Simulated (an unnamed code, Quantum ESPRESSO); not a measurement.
## CeZn (Pm-3m): what goes wrong in a phonon run

What do faulty inputs do to a phonon run on CeZn (Pm-3m)?

Main program and level: Quantum ESPRESSO 7.5; DFT PBEsol, scalar-relativistic, plane waves, PseudoDojo norm-conserving, 4f in core pseudopotentials.

## Step 1: Set-up

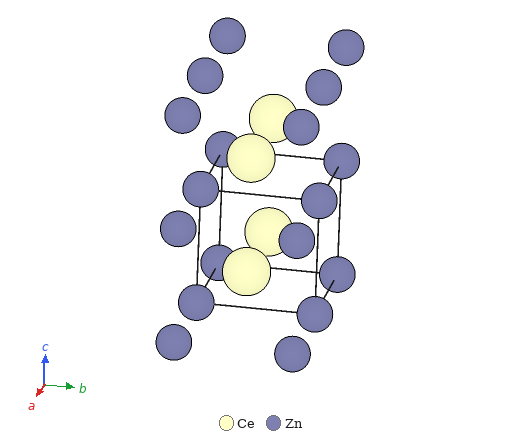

The cell as given, slightly off an axis (cerium light yellow, zinc blue). 2×1×2 cells are drawn. Some periodic images of atoms are drawn too.

Structure file:

```cif
data_structure
_symmetry_space_group_name_H-M 'Pm-3m'
_symmetry_Int_Tables_number 221
_cell_length_a 3.6796
_cell_length_b 3.6796
_cell_length_c 3.6796
_cell_angle_alpha 90.000
_cell_angle_beta 90.000
_cell_angle_gamma 90.000
_cell_volume 49.82
loop_
_atom_site_label
_atom_site_type_symbol
_atom_site_symmetry_multiplicity
_atom_site_Wyckoff_symbol
_atom_site_fract_x
_atom_site_fract_y
_atom_site_fract_z
_atom_site_occupancy
Ce1 Ce 1 b 0.50000 0.50000 0.50000 1
Zn1 Zn 1 a 0.00000 0.00000 0.00000 1
```

## Step 2: Self-consistent run for the response

The response is built on this ground state, so it is converged far tighter than an energy would need. Occupations are smeared.

Contents of scf.in:

```
&CONTROL
  calculation = 'scf'
  prefix      = 'x'
  outdir      = './tmp'
  pseudo_dir  = './pseudo'
  tprnfor     = .true.
  tstress     = .true.
/
&SYSTEM
  ibrav       = 1
  celldm(1)   = 6.95346818
  nat         = 2
  ntyp        = 2
  ecutwfc     = 76.0
  input_dft   = 'pbesol'
  occupations = 'smearing'
  smearing    = 'mv'
  degauss     = 0.02
/
&ELECTRONS
  conv_thr         = 1.0d-12
  mixing_beta      = 0.7
  electron_maxstep = 100
/
ATOMIC_SPECIES
 Ce    140.1160  Ce.upf
 Zn     65.3800  Zn.upf
ATOMIC_POSITIONS crystal
 Ce     0.500000000   0.500000000   0.500000000
 Zn     0.000000000   0.000000000   0.000000000
K_POINTS automatic
 8 8 8 0 0 0
```

Command:

```sh
OMP_NUM_THREADS=1 mpirun -n 4 pw.x -nk 4 -in scf.in > scf.out
```

What it wrote:

```text
[banners, grids, parts of the stress and lines that vanish by symmetry left out]
Program PWSCF v.7.5
     IMPORTANT: XC functional enforced from input :
     Exchange-correlation= PBESOL
                           (   1   4  10   8   0   0   0)
[...]
kinetic-energy cutoff     =      76.0000  Ry
     charge density cutoff     =     304.0000  Ry
     scf convergence threshold =      1.0E-12
[...]
Exchange-correlation= PBESOL
                           (   1   4  10   8   0   0   0)
[...]
48 Sym. Ops., with inversion, found
[...]
number of k points=    35  Marzari-Vanderbilt smearing, width (Ry)=  0.0200
[...]
End of self-consistent calculation
[...]
the Fermi energy is    12.4136 ev
!    total energy              =    -489.21722746 Ry
[...]
convergence has been achieved in  12 iterations
[...]
atom    1 type  1   force =     0.00000000    0.00000000    0.00000000
     atom    2 type  2   force =     0.00000000    0.00000000    0.00000000
     Total force =     0.000000     Total SCF correction =     0.000000
[...]
total   stress  (Ry/bohr**3)                   (kbar)     P=       -0.94
[...]
XML data file, charge density, pseudopotentials, collected wavefunctions

   JOB DONE.
```

Run time: 13 s. Hardware: 4 MPI ranks of Arm Neoverse V1, shared host; 52 s of CPU time.

Numbers from this step:

```yaml
volume_per_atom: 24.91 Å³
pressure: -0.09400 GPa
gap_on_the_k_mesh: 0 eV
```

The cell stands at -0.094 GPa, close enough for phonons.

## Step 3: Linear response at Γ

At q = 0 one unit cell holds all displacements; symmetry groups them into irreducible representations that are solved one by one. With smeared occupations no response to a homogeneous field can be asked.

Contents of ph.in:

```
phonons
&INPUTPH
  prefix       = 'x'
  outdir       = './tmp'
  fildyn       = 'g.dyn'
  tr2_ph       = 1.0d-18
  alpha_mix(1) = 0.4
  nmix_ph      = 8
/
0.000000000 0.000000000 0.000000000
```

Command:

```sh
OMP_NUM_THREADS=1 mpirun -n 4 ph.x -nk 4 -in ph.in > ph.out
```

What it wrote:

```text
[banners, grids, parts of the stress and lines that vanish by symmetry left out]
[banner, memory and clock lines left out]
Program PHONON v.7.5

     ./tmp/x.save/

     IMPORTANT: XC functional enforced from input :
     Exchange-correlation= PBESOL
                           (   1   4  10   8   0   0   0)
     Any further DFT definition will be discarded
     Please, verify this is what you really want

     G-vector sticks info

     Reading collected, re-writing distributed wavefunctions in ./tmp/

     Number and degeneracy of irreps per q-point
       N         xq(1)         xq(2)         xq(3)   N irreps
       1   0.000000000   0.000000000   0.000000000       2
        3   3

     Calculation of q =    0.0000000   0.0000000   0.0000000

     phonons

     bravais-lattice index     =            1
     lattice parameter (alat)  =       6.9535  a.u.
     unit-cell volume          =     336.2052 (a.u.)^3
     number of atoms/cell      =            2
     number of atomic types    =            2
     kinetic-energy cut-off    =      76.0000  Ry
     charge density cut-off    =     304.0000  Ry
     convergence threshold     =      1.0E-18
     beta                      =       0.4000
     number of iterations used =            8
     Exchange-correlation= PBESOL
                           (   1   4  10   8   0   0   0)

     celldm(1)=    6.95347  celldm(2)=    0.00000  celldm(3)=    0.00000
     celldm(4)=    0.00000  celldm(5)=    0.00000  celldm(6)=    0.00000

     crystal axes: (cart. coord. in units of alat)
               a(1) = (  1.0000  0.0000  0.0000 )
               a(2) = (  0.0000  1.0000  0.0000 )
               a(3) = (  0.0000  0.0000  1.0000 )

     reciprocal axes: (cart. coord. in units 2 pi/alat)
               b(1) = (  1.0000  0.0000  0.0000 )
               b(2) = (  0.0000  1.0000  0.0000 )
               b(3) = (  0.0000  0.0000  1.0000 )

     Atoms inside the unit cell:

     Cartesian axes

     site n.  atom      mass           positions (alat units)
        1  Ce    140.1160   tau(    1) = (    0.50000    0.50000    0.50000  )
        2  Zn     65.3800   tau(    2) = (    0.00000    0.00000    0.00000  )

     Computing dynamical matrix for
                    q = (   0.0000000   0.0000000   0.0000000 )

     49 Sym.Ops. (with q -> -q+G )

     G cutoff =  372.3204  (  30095 G-vectors)     FFT grid: ( 40, 40, 40)

     number of k points=    35  Marzari-Vanderbilt smearing, width (Ry)=  0.0200
                       cart. coord. in units 2pi/alat
        k(    1) = (   0.0000000   0.0000000   0.0000000), wk =   0.0039062
        k(    2) = (   0.0000000   0.0000000   0.1250000), wk =   0.0234375
        k(    3) = (   0.0000000   0.0000000   0.2500000), wk =   0.0234375
        [... further k-points left out ...]

     PseudoPot. # 1 for Ce read from file:
     ./pseudo/Ce.upf
     Pseudo is Norm-conserving + core correction, Zval = 11.0
     Using radial grid of 1804 points,  7 beta functions with:
                l(1) =   0
                l(2) =   0
                l(3) =   1
                l(4) =   1
                l(5) =   2
                l(6) =   2
                l(7) =   3

     PseudoPot. # 2 for Zn read from file:
     ./pseudo/Zn.upf
     Pseudo is Norm-conserving + core correction, Zval = 20.0
     Using radial grid of 1312 points,  6 beta functions with:
                l(1) =   0
                l(2) =   0
                l(3) =   1
                l(4) =   1
                l(5) =   2
                l(6) =   2

     Mode symmetry, O_h (m-3m)  point group:

     Atomic displacements:
     There are    2 irreducible representations

     Representation     1      3 modes -  To be done

     Representation     2      3 modes -  To be done

     Alpha used in Ewald sum =   2.8000

     Representation #   1 modes #   1   2   3

     Self-consistent Calculation
      thresh= 1.000E-02 alpha_mix =  0.400 |ddv_scf|^2 =  1.666E-05
      thresh= 4.082E-04 alpha_mix =  0.400 |ddv_scf|^2 =  5.256E-07
      thresh= 7.250E-05 alpha_mix =  0.400 |ddv_scf|^2 =  4.449E-08
      thresh= 2.109E-05 alpha_mix =  0.400 |ddv_scf|^2 =  1.575E-09
      thresh= 3.968E-06 alpha_mix =  0.400 |ddv_scf|^2 =  1.827E-11
      thresh= 4.275E-07 alpha_mix =  0.400 |ddv_scf|^2 =  1.638E-12
      thresh= 1.280E-07 alpha_mix =  0.400 |ddv_scf|^2 =  3.553E-14
      thresh= 1.885E-08 alpha_mix =  0.400 |ddv_scf|^2 =  5.573E-16
      thresh= 2.361E-09 alpha_mix =  0.400 |ddv_scf|^2 =  6.098E-17
      thresh= 7.809E-10 alpha_mix =  0.400 |ddv_scf|^2 =  3.140E-19

     End of self-consistent calculation

     Convergence has been achieved

     Representation #   2 modes #   4   5   6

     Self-consistent Calculation
      thresh= 1.000E-02 alpha_mix =  0.400 |ddv_scf|^2 =  5.842E-07
      thresh= 7.643E-05 alpha_mix =  0.400 |ddv_scf|^2 =  2.041E-08
      thresh= 1.429E-05 alpha_mix =  0.400 |ddv_scf|^2 =  1.467E-09
      thresh= 3.830E-06 alpha_mix =  0.400 |ddv_scf|^2 =  5.903E-11
      thresh= 7.683E-07 alpha_mix =  0.400 |ddv_scf|^2 =  8.240E-13
      thresh= 9.077E-08 alpha_mix =  0.400 |ddv_scf|^2 =  6.314E-14
      thresh= 2.513E-08 alpha_mix =  0.400 |ddv_scf|^2 =  1.953E-15
      thresh= 4.420E-09 alpha_mix =  0.400 |ddv_scf|^2 =  2.045E-17
      thresh= 4.522E-10 alpha_mix =  0.400 |ddv_scf|^2 =  2.123E-18
      thresh= 1.457E-10 alpha_mix =  0.400 |ddv_scf|^2 =  4.417E-20

     End of self-consistent calculation

     Convergence has been achieved

     Number of q in the star =    1
     List of q in the star:
          1   0.000000000   0.000000000   0.000000000

     Diagonalizing the dynamical matrix

     q = (    0.000000000   0.000000000   0.000000000 )

 **************************************************************************
     freq (    1) =      -0.757607 [THz] =     -25.271058 [cm-1]
     freq (    2) =      -0.757607 [THz] =     -25.271058 [cm-1]
     freq (    3) =      -0.757607 [THz] =     -25.271058 [cm-1]
     freq (    4) =       3.500702 [THz] =     116.770839 [cm-1]
     freq (    5) =       3.500702 [THz] =     116.770839 [cm-1]
     freq (    6) =       3.500702 [THz] =     116.770839 [cm-1]
 **************************************************************************

     Mode symmetry, O_h (m-3m)  point group:

     freq (   1-   3) =        -25.3  [cm-1]   --> T_1u G_15  G_4- I
     freq (   4-   6) =        116.8  [cm-1]   --> T_1u G_15  G_4- I
```

It took 3.6 min on 4 MPI ranks.

This step gave:

```
largest acoustic frequency at the zone centre before the sum rule : -25.27 cm⁻¹
highest optical zone-centre mode (no LO-TO term)                  : 116.8 cm⁻¹
lowest optical zone-centre mode                                   : 116.8 cm⁻¹
```

The acoustic modes at Γ come out as far as 25.3 cm⁻¹ from zero, where they should vanish, a sizeable error of basis and grid or of the response kernel of this functional.

## Step 4: Linear response at Γ: a prefix that no ground state has

A fault is put into the input on purpose.

It starts from a fresh copy of the ground state of step 2.

Contents of ph.in:

```
phonons
&INPUTPH
  prefix       = 'y'
  outdir       = './tmp'
  fildyn       = 'b.dyn'
  tr2_ph       = 1.0d-18
  alpha_mix(1) = 0.4
  nmix_ph      = 8
/
0.000000000 0.000000000 0.000000000
```

What it wrote:

```text
[banner, memory and clock lines left out]
Program PHONON v.7.5

     ./tmp/y.save/
     Message from routine qexsd_readschema :
     xml data file ./tmp/y.save/data-file-schema.xml not found

 %%%%%%%%%%%%%%%%%%%%%%%%%%%%%%%%%%%%%%%%%%%%%%%%%%%%%%%%%%%%%%%%%%%%%%%%%%%%%%
     Error in routine read_xml_file (1):
     fatal error reading xml file
 %%%%%%%%%%%%%%%%%%%%%%%%%%%%%%%%%%%%%%%%%%%%%%%%%%%%%%%%%%%%%%%%%%%%%%%%%%%%%%

     stopping ...
[abort message of the MPI launcher left out]
[abort message of the MPI launcher left out]
```

The job ended after 0.48 s (4 MPI ranks).

The program refused the input: “Error in routine read_xml_file (1): fatal error reading xml file”.

The fault: a prefix that no ground state has.

prefix and outdir have to be those of the pw.x run.

## Step 5: Results

| Quantity | Value |
| --- | --- |
| A prefix that no ground state has (ph.x) | refused: Error in routine read_xml_file (1): fatal error reading xml file |

**Reading.** An error message ends the chain for a prefix that no ground state has.

[Host names and launcher messages were left out of these logs when they were recorded.]

[Logs are printed without paths, hosts, clocks, repeated set-up lines and the standing remarks that a program may print on its own settings, such as how far it seeks lower states.]

[Hosts, paths, dates, database ids (printed as entryN), source tags and the programs' standing remarks are cut or masked in the printed files.]
